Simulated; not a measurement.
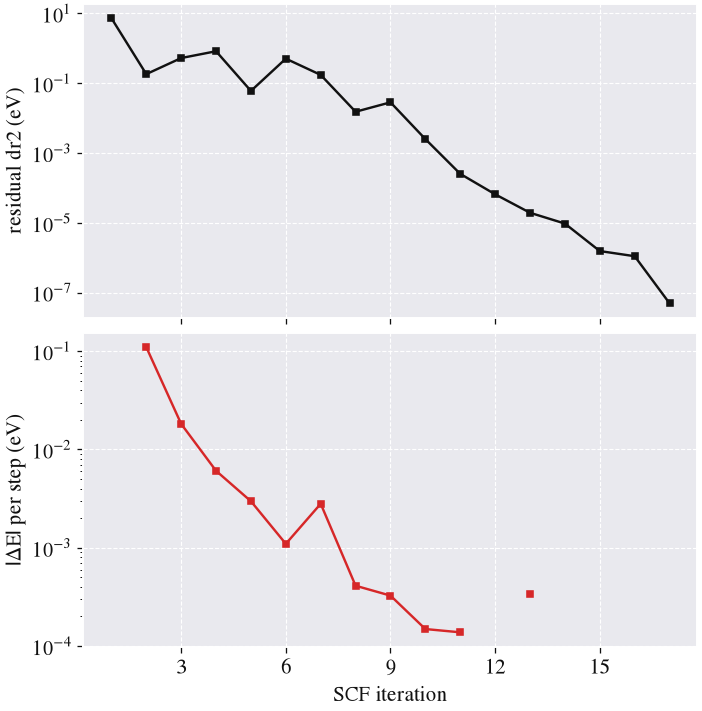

The plot shows the SCF iterations of a calculation: density residual dr2, step-to-step change of the Harris–Foulkes energy. Energy differences below 3 × 10⁻⁶ eV aren't drawn. The starting density is a sum of atomic densities corrected by a trained network.

AlGaN$_{2}$ (slab, 12 atoms in the cell), run with an electronic-structure code.

```
crystal:
  lattice:
    - [3.1466768003, 0.0, 0.0]
    - [-1.5733384001, 2.7251020466, 0.0]
    - [0.0, 0.0, 23.3288255491]
  atoms:
    - { symbol: Ga, position: [0.6666666667, 0.3333333333, 0.2143271203] }
    - { symbol: "N", position: [0.0, 0.0, 0.2427060059] }
    - { symbol: Al, position: [0.0, 0.0, 0.3240640832] }
    - { symbol: "N", position: [0.6666666667, 0.3333333333, 0.3487569351] }
    - { symbol: Ga, position: [0.6666666667, 0.3333333333, 0.4327850926] }
    - { symbol: "N", position: [0.0, 0.0, 0.4611639782] }
    - { symbol: Al, position: [0.0, 0.0, 0.5425220555] }
    - { symbol: "N", position: [0.6666666667, 0.3333333333, 0.5672149074] }
    - { symbol: Ga, position: [0.6666666667, 0.3333333333, 0.6512430649] }
    - { symbol: "N", position: [0.0, 0.0, 0.6796219505] }
    - { symbol: Al, position: [0.0, 0.0, 0.7609800278] }
    - { symbol: "N", position: [0.6666666667, 0.3333333333, 0.7856728797] }
  symmetry: { detect: false }
basis:
  ecutwfc: 420
kpoints:
  mp_grid: { grid: [9, 9, 1] }
hamiltonian:
  xc: pbesol
  dispersion: d3bj
scf:
  occupations: { method: gaussian, width: 0.05 }
output:
  forces: true
  eigenvalues: true
  stress: true
efield:
  axis: 3
  dipole_correction: true
  ramp_width: 0.04
```

Command:
```bash
dft run input.yaml --threads 1 --pin off --max-ram 2560MiB --backend cpu --events-out ev --progress --plain --runs-dir out
```

> Did the calculation converge?

The run converged; it took 17 iterations. The residual falls unevenly and jumps up by a factor of two or more twice on the way down.

> Read the residual at the first and at the last step drawn.

It starts near 7 and ends near 5 × 10⁻⁸ eV.

Cost: the run behind this (12 atoms in its input) took 50 s on one thread of Intel Xeon Platinum 8259CL (Skylake/Cascade Lake), with a peak memory of 0.65 GiB. The host was shared, and the program was a development build.
